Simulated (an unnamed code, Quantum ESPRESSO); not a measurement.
# NdZn (Pm-3m): faulty phonon inputs

Aim: a sound run on NdZn (Pm-3m), then inputs with one fault each.

Program: Quantum ESPRESSO 7.5. Level of theory: DFT PBEsol, scalar-relativistic, plane waves, PseudoDojo norm-conserving, 4f in core pseudopotentials. Results are calculated unless marked as measured.

### Step 1. Set-up

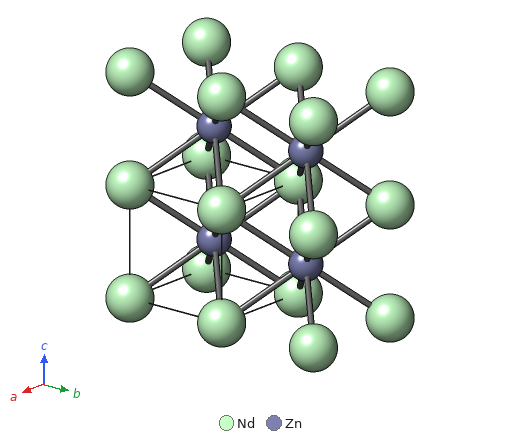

The cell as given, from a free direction (neodymium light green, zinc blue). 1×2×2 cells are drawn. Some periodic images of atoms are drawn too.

As a file:

```cif
data_structure
_symmetry_space_group_name_H-M 'P 1'
_symmetry_Int_Tables_number 1
_cell_length_a 3.6147
_cell_length_b 3.6147
_cell_length_c 3.6147
_cell_angle_alpha 90.000
_cell_angle_beta 90.000
_cell_angle_gamma 90.000
_cell_volume 47.23
loop_
_atom_site_label
_atom_site_type_symbol
_atom_site_fract_x
_atom_site_fract_y
_atom_site_fract_z
_atom_site_occupancy
Nd1 Nd 0.00000 0.00000 0.00000 1
Zn2 Zn 0.50000 0.50000 0.50000 1
```

### Step 2. Self-consistent run for the response

The response is built on this ground state, so it is converged far tighter than an energy would need. Occupations are smeared.

Contents of scf.in:

```
&CONTROL
  calculation = 'scf'
  prefix      = 'x'
  outdir      = './tmp'
  pseudo_dir  = './pseudo'
  tprnfor     = .true.
  tstress     = .true.
/
&SYSTEM
  ibrav       = 1
  celldm(1)   = 6.83079488
  nat         = 2
  ntyp        = 2
  ecutwfc     = 76.0
  input_dft   = 'pbesol'
  occupations = 'smearing'
  smearing    = 'mv'
  degauss     = 0.02
/
&ELECTRONS
  conv_thr         = 1.0d-12
  mixing_beta      = 0.7
  electron_maxstep = 100
/
ATOMIC_SPECIES
 Nd    144.2420  Nd.upf
 Zn     65.3800  Zn.upf
ATOMIC_POSITIONS crystal
 Nd     0.000000000   0.000000000   0.000000000
 Zn     0.500000000   0.500000000   0.500000000
K_POINTS automatic
 8 8 8 0 0 0
```

Started as:

```console
$ OMP_NUM_THREADS=1 mpirun -n 4 pw.x -nk 4 -in scf.in > scf.out
```

Log:

```text
[banners, grids, parts of the stress and lines that vanish by symmetry left out]
Program PWSCF v.7.5
     IMPORTANT: XC functional enforced from input :
     Exchange-correlation= PBESOL
                           (   1   4  10   8   0   0   0)
[...]
kinetic-energy cutoff     =      76.0000  Ry
     charge density cutoff     =     304.0000  Ry
     scf convergence threshold =      1.0E-12
[...]
Exchange-correlation= PBESOL
                           (   1   4  10   8   0   0   0)
[...]
48 Sym. Ops., with inversion, found
[...]
number of k points=    35  Marzari-Vanderbilt smearing, width (Ry)=  0.0200
[...]
End of self-consistent calculation
[...]
the Fermi energy is    12.5960 ev
!    total energy              =    -494.17044562 Ry
[...]
convergence has been achieved in  12 iterations
[...]
atom    1 type  1   force =     0.00000000    0.00000000    0.00000000
     atom    2 type  2   force =     0.00000000    0.00000000    0.00000000
     Total force =     0.000000     Total SCF correction =     0.000000
[...]
total   stress  (Ry/bohr**3)                   (kbar)     P=       -1.84
[...]
XML data file, charge density, pseudopotentials, collected wavefunctions

   JOB DONE.
```

Run time: 13 s. Hardware: 4 MPI ranks of Arm Neoverse V1, shared host; 53 s of CPU time.

Numbers from this step:

```
volume per atom   : 23.61 Å³
pressure          : -0.1840 GPa
gap on the k-mesh : 0 eV
```

The cell stands at -0.18 GPa, close enough for phonons.

### Step 3. Linear response at Γ

At q = 0 one unit cell holds all displacements; symmetry groups them into irreducible representations that are solved one by one. With smeared occupations no response to a homogeneous field can be asked.

Contents of ph.in:

```
phonons
&INPUTPH
  prefix       = 'x'
  outdir       = './tmp'
  fildyn       = 'g.dyn'
  tr2_ph       = 1.0d-18
  alpha_mix(1) = 0.4
  nmix_ph      = 8
/
0.000000000 0.000000000 0.000000000
```

Started as:

```console
$ OMP_NUM_THREADS=1 mpirun -n 4 ph.x -nk 4 -in ph.in > ph.out
```

Log:

```text
[banners, grids, parts of the stress and lines that vanish by symmetry left out]
[banner, memory and clock lines left out]
Program PHONON v.7.5

     ./tmp/x.save/

     IMPORTANT: XC functional enforced from input :
     Exchange-correlation= PBESOL
                           (   1   4  10   8   0   0   0)
     Any further DFT definition will be discarded
     Please, verify this is what you really want

     G-vector sticks info

     Reading collected, re-writing distributed wavefunctions in ./tmp/

     Number and degeneracy of irreps per q-point
       N         xq(1)         xq(2)         xq(3)   N irreps
       1   0.000000000   0.000000000   0.000000000       2
        3   3

     Calculation of q =    0.0000000   0.0000000   0.0000000

     phonons

     bravais-lattice index     =            1
     lattice parameter (alat)  =       6.8308  a.u.
     unit-cell volume          =     318.7232 (a.u.)^3
     number of atoms/cell      =            2
     number of atomic types    =            2
     kinetic-energy cut-off    =      76.0000  Ry
     charge density cut-off    =     304.0000  Ry
     convergence threshold     =      1.0E-18
     beta                      =       0.4000
     number of iterations used =            8
     Exchange-correlation= PBESOL
                           (   1   4  10   8   0   0   0)

     celldm(1)=    6.83079  celldm(2)=    0.00000  celldm(3)=    0.00000
     celldm(4)=    0.00000  celldm(5)=    0.00000  celldm(6)=    0.00000

     crystal axes: (cart. coord. in units of alat)
               a(1) = (  1.0000  0.0000  0.0000 )
               a(2) = (  0.0000  1.0000  0.0000 )
               a(3) = (  0.0000  0.0000  1.0000 )

     reciprocal axes: (cart. coord. in units 2 pi/alat)
               b(1) = (  1.0000  0.0000  0.0000 )
               b(2) = (  0.0000  1.0000  0.0000 )
               b(3) = (  0.0000  0.0000  1.0000 )

     Atoms inside the unit cell:

     Cartesian axes

     site n.  atom      mass           positions (alat units)
        1  Nd    144.2420   tau(    1) = (    0.00000    0.00000    0.00000  )
        2  Zn     65.3800   tau(    2) = (    0.50000    0.50000    0.50000  )

     Computing dynamical matrix for
                    q = (   0.0000000   0.0000000   0.0000000 )

     49 Sym.Ops. (with q -> -q+G )

     G cutoff =  359.2993  (  28425 G-vectors)     FFT grid: ( 40, 40, 40)

     number of k points=    35  Marzari-Vanderbilt smearing, width (Ry)=  0.0200
                       cart. coord. in units 2pi/alat
        k(    1) = (   0.0000000   0.0000000   0.0000000), wk =   0.0039062
        k(    2) = (   0.0000000   0.0000000   0.1250000), wk =   0.0234375
        k(    3) = (   0.0000000   0.0000000   0.2500000), wk =   0.0234375
        [... further k-points left out ...]

     PseudoPot. # 1 for Nd read from file:
     ./pseudo/Nd.upf
     Pseudo is Norm-conserving + core correction, Zval = 11.0
     Using radial grid of 1764 points,  7 beta functions with:
                l(1) =   0
                l(2) =   0
                l(3) =   1
                l(4) =   1
                l(5) =   2
                l(6) =   2
                l(7) =   3

     PseudoPot. # 2 for Zn read from file:
     ./pseudo/Zn.upf
     Pseudo is Norm-conserving + core correction, Zval = 20.0
     Using radial grid of 1312 points,  6 beta functions with:
                l(1) =   0
                l(2) =   0
                l(3) =   1
                l(4) =   1
                l(5) =   2
                l(6) =   2

     Mode symmetry, O_h (m-3m)  point group:

     Atomic displacements:
     There are    2 irreducible representations

     Representation     1      3 modes -  To be done

     Representation     2      3 modes -  To be done

     Alpha used in Ewald sum =   2.8000

     Representation #   1 modes #   1   2   3

     Self-consistent Calculation
      thresh= 1.000E-02 alpha_mix =  0.400 |ddv_scf|^2 =  1.704E-05
      thresh= 4.128E-04 alpha_mix =  0.400 |ddv_scf|^2 =  5.608E-07
      thresh= 7.489E-05 alpha_mix =  0.400 |ddv_scf|^2 =  4.466E-08
      thresh= 2.113E-05 alpha_mix =  0.400 |ddv_scf|^2 =  1.484E-09
      thresh= 3.853E-06 alpha_mix =  0.400 |ddv_scf|^2 =  1.801E-11
      thresh= 4.244E-07 alpha_mix =  0.400 |ddv_scf|^2 =  1.842E-12
      thresh= 1.357E-07 alpha_mix =  0.400 |ddv_scf|^2 =  3.501E-14
      thresh= 1.871E-08 alpha_mix =  0.400 |ddv_scf|^2 =  5.402E-16
      thresh= 2.324E-09 alpha_mix =  0.400 |ddv_scf|^2 =  6.653E-17
      thresh= 8.156E-10 alpha_mix =  0.400 |ddv_scf|^2 =  2.883E-19

     End of self-consistent calculation

     Convergence has been achieved

     Representation #   2 modes #   4   5   6

     Self-consistent Calculation
      thresh= 1.000E-02 alpha_mix =  0.400 |ddv_scf|^2 =  6.617E-07
      thresh= 8.134E-05 alpha_mix =  0.400 |ddv_scf|^2 =  2.493E-08
      thresh= 1.579E-05 alpha_mix =  0.400 |ddv_scf|^2 =  1.569E-09
      thresh= 3.960E-06 alpha_mix =  0.400 |ddv_scf|^2 =  6.235E-11
      thresh= 7.896E-07 alpha_mix =  0.400 |ddv_scf|^2 =  9.509E-13
      thresh= 9.751E-08 alpha_mix =  0.400 |ddv_scf|^2 =  8.515E-14
      thresh= 2.918E-08 alpha_mix =  0.400 |ddv_scf|^2 =  2.605E-15
      thresh= 5.104E-09 alpha_mix =  0.400 |ddv_scf|^2 =  2.444E-17
      thresh= 4.944E-10 alpha_mix =  0.400 |ddv_scf|^2 =  2.695E-18
      thresh= 1.642E-10 alpha_mix =  0.400 |ddv_scf|^2 =  5.123E-20

     End of self-consistent calculation

     Convergence has been achieved

     Number of q in the star =    1
     List of q in the star:
          1   0.000000000   0.000000000   0.000000000

     Diagonalizing the dynamical matrix

     q = (    0.000000000   0.000000000   0.000000000 )

 **************************************************************************
     freq (    1) =      -0.709773 [THz] =     -23.675470 [cm-1]
     freq (    2) =      -0.709773 [THz] =     -23.675470 [cm-1]
     freq (    3) =      -0.709773 [THz] =     -23.675470 [cm-1]
     freq (    4) =       3.694309 [THz] =     123.228880 [cm-1]
     freq (    5) =       3.694309 [THz] =     123.228880 [cm-1]
     freq (    6) =       3.694309 [THz] =     123.228880 [cm-1]
 **************************************************************************

     Mode symmetry, O_h (m-3m)  point group:

     freq (   1-   3) =        -23.7  [cm-1]   --> T_1u G_15  G_4- I
     freq (   4-   6) =        123.2  [cm-1]   --> T_1u G_15  G_4- I
```

Run time: 3.7 min. Hardware: 4 MPI ranks; 15 min of CPU time.

Numbers from this step:

* largest acoustic frequency at the zone centre before the sum rule: -23.68 cm⁻¹
* highest optical zone-centre mode (no LO-TO term): 123.2 cm⁻¹
* lowest optical zone-centre mode: 123.2 cm⁻¹

The acoustic modes at Γ come out as far as 23.7 cm⁻¹ from zero, where they should vanish, a sizeable error of basis and grid or of the response kernel of this functional.

### Step 4. Linear response at Γ: a misspelt key

A fault is put into the input on purpose.

It starts from a fresh copy of the ground state of step 2.

Contents of ph.in:

```
phonons
&INPUTPH
  prefix       = 'x'
  outdir       = './tmp'
  fildyn       = 'b.dyn'
  tr2_ph       = 1.0d-18
  alpha_mix(1) = 0.4
  nmix_ph      = 8
  tr2ph        = 1.0d-14
/
0.000000000 0.000000000 0.000000000
```

Log:

```text
[banner, memory and clock lines left out]
Program PHONON v.7.5

 %%%%%%%%%%%%%%%%%%%%%%%%%%%%%%%%%%%%%%%%%%%%%%%%%%%%%%%%%%%%%%%%%%%%%%%%%%%%%%
     Error in routine  read_namelists (1):
      bad line in namelist &inputph: "  tr2ph        = 1.0d-14" (error could be in the previous line)
 %%%%%%%%%%%%%%%%%%%%%%%%%%%%%%%%%%%%%%%%%%%%%%%%%%%%%%%%%%%%%%%%%%%%%%%%%%%%%%

     stopping ...
[abort message of the MPI launcher left out]
[abort message of the MPI launcher left out]
```

Elapsed: 0.51 s, on 4 MPI ranks.

The program refused the input: “Error in routine read_namelists (1): bad line in namelist &inputph: " tr2ph = 1.0d-14" (error could be in the previous line)”.

The fault: a misspelt key.

The parser knows a fixed set of names; the spelling has to be mended.

### Step 5. Self-consistent run for the response: a ground state far from converged

A fault is put into the input on purpose.

Edit scf.in of step 2 so:

```diff
@@ -20,5 +20,5 @@
 &ELECTRONS
-  conv_thr         = 1.0d-12
+  conv_thr         = 0.001
   mixing_beta      = 0.7
-  electron_maxstep = 100
+  electron_maxstep = 60
 /
```

Started as:

```console
$ OMP_NUM_THREADS=1 mpirun -n 4 pw.x -nk 4 -in scf.in > scf.out
```

Log:

```text
[banners, grids, parts of the stress and lines that vanish by symmetry left out]
[banner, memory and clock lines left out]
Program PWSCF v.7.5

[...]
Exchange-correlation= PBESOL
                           (   1   4  10   8   0   0   0)
[...]
kinetic-energy cutoff     =      76.0000  Ry
     charge density cutoff     =     304.0000  Ry
     scf convergence threshold =      1.0E-03
[...]
Exchange-correlation= PBESOL
                           (   1   4  10   8   0   0   0)
[...]
48 Sym. Ops., with inversion, found
[...]
number of k points=    35  Marzari-Vanderbilt smearing, width (Ry)=  0.0200
[...]
End of self-consistent calculation
[...]
the Fermi energy is    12.5936 ev
!    total energy              =    -494.17000139 Ry
[...]
convergence has been achieved in   3 iterations
[...]
atom    1 type  1   force =     0.00000000    0.00000000    0.00000000
     atom    2 type  2   force =     0.00000000    0.00000000    0.00000000
     Total force =     0.000000     Total SCF correction =     0.000000
[...]
total   stress  (Ry/bohr**3)                   (kbar)     P=      112.44
[...]
XML data file, charge density, pseudopotentials, collected wavefunctions
```

Elapsed: 5.5 s, on 4 MPI ranks; 22 s of CPU time.

The program raised no error, yet the settings are not those of a careful run.

The fault: a ground state far from converged; the pressure is 11.24 GPa against -0.1840 GPa in the sound run.

Errors of the wavefunctions pass into the response; the ground state has to be converged as tightly as in the sound run.

### Step 6. Zone-centre response: a ground state far from converged

The response is run on the faulty ground state of the step before.

It starts from a fresh copy of the ground state of step 5.

Edit ph.in of step 4 so:

```diff
@@ -8,3 +8,3 @@
   nmix_ph      = 8
-  tr2ph        = 1.0d-14
+  niter_ph     = 50
 /
```

Started as:

```console
$ OMP_NUM_THREADS=1 mpirun -n 4 ph.x -nk 4 -in ph.in > ph.out
```

Log:

```text
[banners, grids, parts of the stress and lines that vanish by symmetry left out]
[banner, memory and clock lines left out]
Program PHONON v.7.5

[...]
Exchange-correlation= PBESOL
                           (   1   4  10   8   0   0   0)
[...]
kinetic-energy cut-off    =      76.0000  Ry
     charge density cut-off    =     304.0000  Ry
     convergence threshold     =      1.0E-18
[...]
Exchange-correlation= PBESOL
                           (   1   4  10   8   0   0   0)
[...]
q = (   0.0000000   0.0000000   0.0000000 )
     49 Sym.Ops. (with q -> -q+G )
     G cutoff =  359.2993  (  28425 G-vectors)     FFT grid: ( 40, 40, 40)
     number of k points=    35  Marzari-Vanderbilt smearing, width (Ry)=  0.0200
[...]
Mode symmetry, O_h (m-3m)  point group:
[...]
Representation #   1 modes #   1   2   3
[...]
End of self-consistent calculation
     Convergence has been achieved
     Representation #   2 modes #   4   5   6
[...]
End of self-consistent calculation
     Convergence has been achieved
[...]
q = (    0.000000000   0.000000000   0.000000000 )
[...]
freq (    1) =       1.655418 [THz] =      55.218811 [cm-1]
     freq (    2) =       1.655418 [THz] =      55.218811 [cm-1]
     freq (    3) =       1.655418 [THz] =      55.218811 [cm-1]
     freq (    4) =      19.426201 [THz] =     647.988325 [cm-1]
     freq (    5) =      19.426201 [THz] =     647.988325 [cm-1]
     freq (    6) =      19.426201 [THz] =     647.988325 [cm-1]
[...]
Mode symmetry, O_h (m-3m)  point group:
     freq (   1-   3) =         55.2  [cm-1]   --> T_1u G_15  G_4- I
     freq (   4-   6) =        648.0  [cm-1]   --> T_1u G_15  G_4- I
```

Run time: 3.7 min. Hardware: 4 MPI ranks.

The run ended normally, but on settings that are not sound.

The fault: a ground state far from converged; the modes run from 55 to 648 cm⁻¹, where the sound run has -24 to 123 cm⁻¹.

Errors of the wavefunctions pass into the response; the ground state has to be converged as tightly as in the sound run.

### Step 7. What came out

```yaml
a_misspelt_key_ph_x: refused: Error in routine read_namelists (1): bad line in namelist &inputph: " tr2ph = 1.0d-14" (error could be in the previous line)
a_ground_state_far_from_converged_pw_x: ran to the end; the pressure is 11.24 GPa against -0.1840 GPa in the sound run
a_ground_state_far_from_converged_ph_x: ran to the end; the modes run from 55 to 648 cm⁻¹, where the sound run has -24 to 123 cm⁻¹
```

**Reading.** An error message ends the chain for a misspelt key. It runs on without an error for a ground state far from converged; there the results, not the exit status, have to be read.

[Host names and launcher messages were left out of these logs when they were recorded.]

[Logs are printed without paths, hosts, clocks, repeated set-up lines and the standing remarks that a program may print on its own settings, such as how far it seeks lower states.]

[Hosts, paths, dates, database ids (printed as entryN), source tags and the programs' standing remarks are cut or masked in the printed files.]
